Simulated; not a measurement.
# LaNbO4 (I4_1/a): the host for defect calculations, part 2 of 4

Aim: the runs on the perfect crystal LaNbO4 (I4_1/a) that a defect calculation needs first.

Plane-wave PAW DFT, LDA; relaxation of the host's cell and atoms (the session's first sound run).

So far: The structure; Host cell relaxation.

### 3. Dielectric tensors of the host

The response to a uniform electric field gives the electronic dielectric tensor.

This step: plane-wave PAW DFPT, PBEsol; dielectric tensors, Born charges and zone-centre modes of the host.

eps/input.yaml

```yaml
crystal:
  lattice:
    - [-2.6634128982, 2.6634128982, 5.6574430435]
    - [2.6634128982, -2.6634128982, 5.6574430435]
    - [2.6634128982, 2.6634128982, -5.6574430435]
  atoms:
    - { symbol: La, position: [0.0, 0.0, 0.0] }
    - { symbol: La, position: [0.75, 0.25, 0.5] }
    - { symbol: Nb, position: [0.5, 0.5, 0.0] }
    - { symbol: Nb, position: [0.25, 0.75, 0.5] }
    - { symbol: O, position: [0.6515750928, 0.5803471462, 0.4094393592] }
    - { symbol: O, position: [0.3303471462, 0.4209077871, 0.4287720534] }
    - { symbol: O, position: [0.9921357336, 0.9015750928, 0.5712279466] }
    - { symbol: O, position: [0.1709077871, 0.2421357336, 0.5905606408] }
    - { symbol: O, position: [0.5790922129, 0.0078642664, 0.9094393592] }
    - { symbol: O, position: [0.7578642664, 0.3484249072, 0.9287720534] }
    - { symbol: O, position: [0.4196528538, 0.8290922129, 0.0712279466] }
    - { symbol: O, position: [0.0984249072, 0.6696528538, 0.0905606408] }
basis:
  ecutwfc: 420
hamiltonian:
  xc: pbesol
kpoints:
  mp_grid: { grid: [6, 6, 6] }
scf:
  occupations: { method: fixed }
  max_iter: 100
phonons:
  method: dfpt
  dielectric: true
  rigid_motions: translations
```

Launch:

```console
$ dft run input.yaml --threads 4 --pin off --max-ram 7536MiB --backend cpu --events-out ev --progress --plain --runs-dir out
```

Numbers of over 12 decimals in the logs are rounded to 6 here.

Output:

```text
[...]
Crystal: 12 atoms, lattice volume = 160.530 Å³
Basis set: ecut = 420 eV, 3131 PW (Γ), exchange–correlation on 96×96×96 points (8 copies of the dense FFT grid, shifted against one another)
Bands: 60, of which v1, the nominal top of the filled ones, is band 48 counted from 1 (47 counted from 0)
Symmetry: 8 space group operations
k-points: 112 of 216 (irreducible under 1 space group operation, time reversal used)
[...]
SCF iter   1: F=—  HF=-25818.167020 eV  |F-HF|=—  |Δ(HF+E_count)|=         —  Δρ=1.70e-2  dr2=4.08e-1  ethr=1.77e-3  ⟨swp⟩=4.6  Hψ=23003  notcnv=0  defer=1089
[...]
SCF iter   9: F=-25818.078016 eV  HF=-25818.078016 eV  |F-HF|=1.09e-11  |Δ(HF+E_count)|=  5.86e-10  Δρ=1.33e-7  dr2=3.59e-11  ethr=1.00e-12  ⟨swp⟩=19.5  Hψ=53613  notcnv=0
SCF 1 converged in 9 iterations: F = -25818.078016 eV  dr2 = 3.59e-11
[...]
NSCF: frozen V_eff on 4 k-points
DFPT response loops at Γ: preconditioner auto → Resta (q_TF=auto, 2.504 Å⁻¹)  ε∞=3.8 (no band partly filled); β = 1.00, the filter's whole step (`scf.mixing.beta` (0.50) is not read by the response loops at its default; [...]
SCF converged after 9 iterations
Free energy (F): -25818.078016 eV
[...]
Internal energy: -25818.078016 eV  (E = F + TS)
E sigma→0 (E₀):  -25818.078016 eV
Fermi energy:    9.272576 eV
[...]
--- Band table (eV; the first three rows and the last of 112) ---
[...]
[... further k-points left out ...]
--- Phonons (Γ-DFPT): 7 representative perturbations + reference, on 112 of 216 k-points (Σ response iterations 31) ---
  k mesh reduced under 1 symmetry operation, with k and −k counted as one. Each operation leaves every solved perturbation unchanged. A smaller set is not considered because the run solves the response to a homogeneous field
  ASR residual: 7.919e-5 → 0.000e0 eV/Å²; symmetrization residual: 3.212e-6 eV/Å²
  ASR residual per site (eV/Å²): 2.84e-5 2.84e-5 7.92e-5 7.92e-5 5.52e-5 5.52e-5 5.52e-5 5.52e-5 5.52e-5 5.52e-5 5.52e-5 5.52e-5
  Γ frequencies (cm⁻¹): 0.00 0.00 0.00 73.40 109.74 109.74 125.71 125.71 151.81 173.36 173.36 181.33 191.71 192.61 192.61 227.01 242.48 308.40 310.45 310.45 327.16 327.16 332.97 395.67 395.67 397.09 422.76 495.74 648.91 655.84 655.84 673.20 673.20 700.14 [...]
  ε∞ (high-frequency dielectric tensor):
        4.918091    -0.000000     0.000000
        0.000000     4.918091    -0.000000
        0.000000     0.000000     4.707253
  ε⁰ (static dielectric tensor: ions relaxed, cell fixed):
       22.110932    -0.000000    -0.000000
        0.000000    22.110932    -0.000000
       -0.000000    -0.000000    14.729428
  ε⁰ − ε∞ (ionic part):
       17.192840     0.000000    -0.000000
        0.000000    17.192840    -0.000000
       -0.000000    -0.000000    10.022175
  softest optical mode at Γ: 73.40 cm⁻¹; the repairs (sum rule, projections) moved no ω² at Γ by more than (1.97 cm⁻¹)²
  Born effective charges Z* (e; rows j = field, columns β = displacement):
    site 0:
         4.75935    0.29228    0.00000
        -0.29228    4.75935    0.00000
        -0.00000    0.00000    4.46632
    site 1:
         4.75935    0.29228    0.00000
        -0.29228    4.75935    0.00000
        -0.00000    0.00000    4.46632
    site 2:
         5.33682   -0.31340    0.00000
         0.31340    5.33682    0.00000
        -0.00000    0.00000    5.09061
    site 3:
         5.33682   -0.31340    0.00000
         0.31340    5.33682    0.00000
        -0.00000    0.00000    5.09061
    site 4:
        -2.25536   -0.94556    0.41304
        -0.95611   -2.79272    0.90618
         0.31051    0.96429   -2.38923
    site 5:
        -2.79272    0.95611   -0.90618
         0.94556   -2.25536    0.41304
        -0.96429    0.31051   -2.38923
    site 6:
        -2.79272    0.95611    0.90618
         0.94556   -2.25536   -0.41304
         0.96429   -0.31051   -2.38923
    site 7:
        -2.25536   -0.94556   -0.41304
        -0.95611   -2.79272   -0.90618
        -0.31051   -0.96429   -2.38923
    site 8:
        -2.25536   -0.94556   -0.41304
        -0.95611   -2.79272   -0.90618
        -0.31051   -0.96429   -2.38923
    site 9:
        -2.79272    0.95611    0.90618
         0.94556   -2.25536   -0.41304
         0.96429   -0.31051   -2.38923
    site 10:
        -2.79272    0.95611   -0.90618
[...]
site 11:
[...]
Z* charge neutrality: 2.356e-5 e pre-enforcement
  k-mesh period / interband length: 32.0 Å / 1.23 Å = 25.92 at k = (0.0000, 0.0000, 0.0000), direct gap 4.604 eV — 14 or more, which is no proof of convergence
  optical modes at Γ without the LO–TO term, one row a degenerate level:
      ω (cm⁻¹)  modes    IR ((D/Å)²/amu)
[...]
optical modes at Γ + LO–TO along q̂ = [1.0000, 0.0000, 0.0000]:
      ω (cm⁻¹)  modes    IR ((D/Å)²/amu)
[...]
optical modes at Γ + LO–TO along q̂ = [0.0000, 1.0000, 0.0000]:
      ω (cm⁻¹)  modes    IR ((D/Å)²/amu)
[...]
optical modes at Γ + LO–TO along q̂ = [0.0000, 0.0000, 1.0000]:
      ω (cm⁻¹)  modes    IR ((D/Å)²/amu)
[...]
327.16      2            26.0962
        332.97      1             0.0000
        395.67      2             0.0000
        397.09      1             0.0000
        464.79      1             7.6647
        495.74      1             0.0000
        655.84      2           160.4330
        673.20      2             0.0000
        700.14      1             0.0000
        794.61      1            85.0247
        802.54      1             0.0000
        803.81      1             0.0000
```

Elapsed: 9.3 min, on 4 threads of Intel Xeon Platinum 8259CL at 2.50GHz (Skylake/Cascade Lake), shared host; peak memory 4.8 GiB.

Electronic dielectric tensor:

```
4.92 0.00 0.00
0.00 4.92 0.00
0.00 0.00 4.71
```

Static dielectric tensor:

```
22.11  0.00  0.00
 0.00 22.11  0.00
 0.00  0.00 14.73
```

The principal values of the electronic dielectric tensor are 4.71, 4.92 and 4.92. The principal values of the static dielectric tensor are 14.73, 22.11 and 22.11.

### 4. Primitive cell on a dense mesh

A dense mesh gives the host's converged energy, against which the supercell's sampling is tested.

This step: plane-wave PAW DFT, LDA; single point of the host's primitive cell on a dense mesh.

dense/input.yaml, as its differences from eps/input.yaml of step 3:

```diff
@@ -19,13 +19,10 @@
 basis:
-  ecutwfc: 420
+  ecutwfc: 700
+  xc_grid: 2
 hamiltonian:
-  xc: pbesol
+  xc: lda
 kpoints:
-  mp_grid: { grid: [6, 6, 6] }
+  mp_grid: { grid: [7, 7, 7] }
 scf:
-  occupations: { method: fixed }
-  max_iter: 100
-phonons:
-  method: dfpt
-  dielectric: true
-  rigid_motions: translations
+  occupations: { method: fermi_dirac, width: 0.01 }
+  max_iter: 80
```

Output:

```text
[...]
Crystal: 12 atoms, lattice volume = 160.530 Å³
Basis set: ecut = 700 eV, 6805 PW (Γ), exchange–correlation on 120×120×120 points (8 copies of the dense FFT grid, shifted against one another)
Bands: 60, of which v1, the nominal top of the filled ones, is band 48 counted from 1 (47 counted from 0)
Symmetry: 8 space group operations
[...]
k-points: 52 of 343
[...]
SCF iter   1: F=—  HF=-25498.033166 eV  |F-HF|=—  |Δ(HF+E_count)|=         —  Δρ=1.78e-2  dr2=4.83e-1  ethr=1.77e-3  ⟨swp⟩=7.5  Hψ=13571  notcnv=0  defer=1
[...]
SCF iter   7: F=-25497.924600 eV  HF=-25497.924600 eV  |F-HF|=2.08e-9  |Δ(HF+E_count)|=   1.44e-7  Δρ=3.93e-6  dr2=2.65e-8  ethr=1.67e-10  ⟨swp⟩=3.0  Hψ=6728  notcnv=0
SCF 1 converged in 7 iterations: F = -25497.924600 eV  dr2 = 2.65e-8
[...]
SCF converged after 7 iterations
Free energy (F): -25497.924600 eV
[...]
Internal energy: -25497.924600 eV  (E = F + TS)
E sigma→0 (E₀):  -25497.924600 eV
Fermi energy:    11.099913 eV
[...]
```

It took 16 s on 4 threads; peak memory 1.5 GiB; 60 s of CPU time.

### 5. Self-consistent run

This step: plane-wave PAW DFT, LDA; single point of the defect-free supercell, a test of its k-points.

System of this step: LaNbO4 (I4_1/a). The cell holds 48 atoms: 8 La, 8 Nb and 32 O. Cell: a = 7.533 Å, b = 7.533 Å, c = 11.315 Å, α = 90.0°, β = 90.0°, γ = 90.0°.

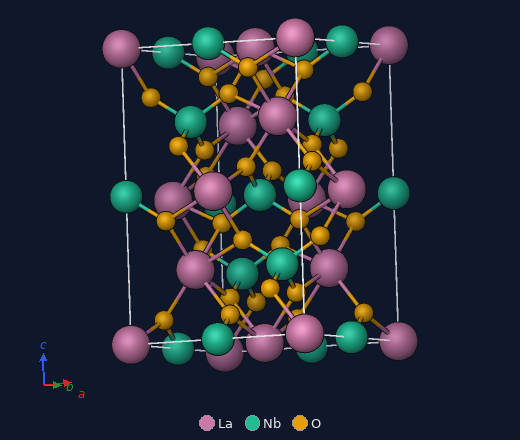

The cell of this step (lanthanum pink, niobium teal, oxygen orange). Some periodic images of atoms are drawn too.

pristine.sampling/input.yaml

```yaml
crystal:
  lattice:
    - [5.3268257964, 5.3268257964, 0.0]
    - [-5.3268257964, 5.3268257964, 0.0]
    - [0.0, 0.0, 11.3148860869]
  atoms:
    - { symbol: La, position: [0.0, 0.0, 0.0] }
    - { symbol: La, position: [0.0, 0.5, 0.5] }
    - { symbol: La, position: [0.5, 0.0, 0.5] }
    - { symbol: La, position: [0.5, 0.5, 0.0] }
    - { symbol: La, position: [0.25, 0.25, 0.25] }
    - { symbol: La, position: [0.25, 0.75, 0.75] }
    - { symbol: La, position: [0.75, 0.25, 0.75] }
    - { symbol: La, position: [0.75, 0.75, 0.25] }
    - { symbol: Nb, position: [0.0, 0.0, 0.5] }
    - { symbol: Nb, position: [0.0, 0.5, 0.0] }
    - { symbol: Nb, position: [0.5, 0.0, 0.0] }
    - { symbol: Nb, position: [0.5, 0.5, 0.5] }
    - { symbol: Nb, position: [0.25, 0.25, 0.75] }
    - { symbol: Nb, position: [0.25, 0.75, 0.25] }
    - { symbol: Nb, position: [0.75, 0.25, 0.25] }
    - { symbol: Nb, position: [0.75, 0.75, 0.75] }
    - { symbol: O, position: [0.2047196796, 0.0356139733, 0.4112414399] }
    - { symbol: O, position: [0.2047196796, 0.5356139733, 0.9112414399] }
    - { symbol: O, position: [0.7047196796, 0.0356139733, 0.9112414399] }
    - { symbol: O, position: [0.7047196796, 0.5356139733, 0.4112414399] }
    - { symbol: O, position: [0.2143860267, 0.4547196796, 0.6612414399] }
    - { symbol: O, position: [0.2143860267, 0.9547196796, 0.1612414399] }
    - { symbol: O, position: [0.7143860267, 0.4547196796, 0.1612414399] }
    - { symbol: O, position: [0.7143860267, 0.9547196796, 0.6612414399] }
    - { symbol: O, position: [0.2856139733, 0.0452803204, 0.6612414399] }
    - { symbol: O, position: [0.2856139733, 0.5452803204, 0.1612414399] }
    - { symbol: O, position: [0.7856139733, 0.0452803204, 0.1612414399] }
    - { symbol: O, position: [0.7856139733, 0.5452803204, 0.6612414399] }
    - { symbol: O, position: [0.2952803204, 0.4643860267, 0.4112414399] }
    - { symbol: O, position: [0.2952803204, 0.9643860267, 0.9112414399] }
    - { symbol: O, position: [0.7952803204, 0.4643860267, 0.9112414399] }
    - { symbol: O, position: [0.7952803204, 0.9643860267, 0.4112414399] }
    - { symbol: O, position: [0.4547196796, 0.2856139733, 0.8387585601] }
    - { symbol: O, position: [0.4547196796, 0.7856139733, 0.3387585601] }
    - { symbol: O, position: [0.9547196796, 0.2856139733, 0.3387585601] }
    - { symbol: O, position: [0.9547196796, 0.7856139733, 0.8387585601] }
    - { symbol: O, position: [0.4643860267, 0.2047196796, 0.0887585601] }
    - { symbol: O, position: [0.4643860267, 0.7047196796, 0.5887585601] }
    - { symbol: O, position: [0.9643860267, 0.2047196796, 0.5887585601] }
    - { symbol: O, position: [0.9643860267, 0.7047196796, 0.0887585601] }
    - { symbol: O, position: [0.0356139733, 0.2952803204, 0.0887585601] }
    - { symbol: O, position: [0.0356139733, 0.7952803204, 0.5887585601] }
    - { symbol: O, position: [0.5356139733, 0.2952803204, 0.5887585601] }
    - { symbol: O, position: [0.5356139733, 0.7952803204, 0.0887585601] }
    - { symbol: O, position: [0.0452803204, 0.2143860267, 0.8387585601] }
    - { symbol: O, position: [0.0452803204, 0.7143860267, 0.3387585601] }
    - { symbol: O, position: [0.5452803204, 0.2143860267, 0.3387585601] }
    - { symbol: O, position: [0.5452803204, 0.7143860267, 0.8387585601] }
basis:
  ecutwfc: 700
  xc_grid: 2
hamiltonian:
  xc: lda
kpoints:
  mp_grid: { grid: [1, 1, 1] }
scf:
  occupations: { method: fermi_dirac, width: 0.01 }
  max_iter: 80
```

Output:

```text
[...]
Crystal: 48 atoms, lattice volume = 642.121 Å³
Basis set: ecut = 700 eV, 27045 PW (Γ), exchange–correlation on 144×144×200 points (8 copies of the dense FFT grid, shifted against one another)
Bands: 240, of which v1, the nominal top of the filled ones, is band 192 counted from 1 (191 counted from 0)
Symmetry: 32 space group operations
[...]
k-points: 1
[...]
SCF iter   1: F=—  HF=-101990.549926 eV  |F-HF|=—  |Δ(HF+E_count)|=         —  Δρ=1.64e-2  dr2=1.55e0  ethr=1.77e-3  ⟨swp⟩=8.0  Hψ=1002  notcnv=0  defer=1
[...]
SCF iter   7: F=-101990.190612 eV  HF=-101990.190612 eV  |F-HF|=3.52e-8  |Δ(HF+E_count)|=   6.82e-7  Δρ=4.06e-6  dr2=1.18e-7  ethr=1.67e-10  ⟨swp⟩=2.0  Hψ=418  notcnv=0
SCF 1 converged in 7 iterations: F = -101990.190612 eV  dr2 = 1.18e-7
[...]
SCF converged after 7 iterations
Free energy (F): -101990.190612 eV
[...]
Internal energy: -101990.190612 eV  (E = F + TS)
E sigma→0 (E₀):  -101990.190612 eV
Fermi energy:    11.107577 eV
[...]
```

Elapsed: 6.2 s, on 4 threads; peak memory 1.5 GiB.

This step gave:

```yaml
energy_over_dense_mesh: 0.03141 eV/atom
```

(Continued in part 3 of 4.)

[Logs are printed without paths, hosts, clocks, repeated set-up lines and the standing remarks that a program may print on its own settings, such as how far it seeks lower states.]

[Hosts, paths, dates, database ids (printed as entryN), source tags and the programs' standing remarks are cut or masked in the printed files.]

[Runs of the host that timed out are not shown.]

[For some hosts the program warned that the k-mesh of the response run may be too coarse for force constants and the static dielectric constant; such warnings are not always shown.]
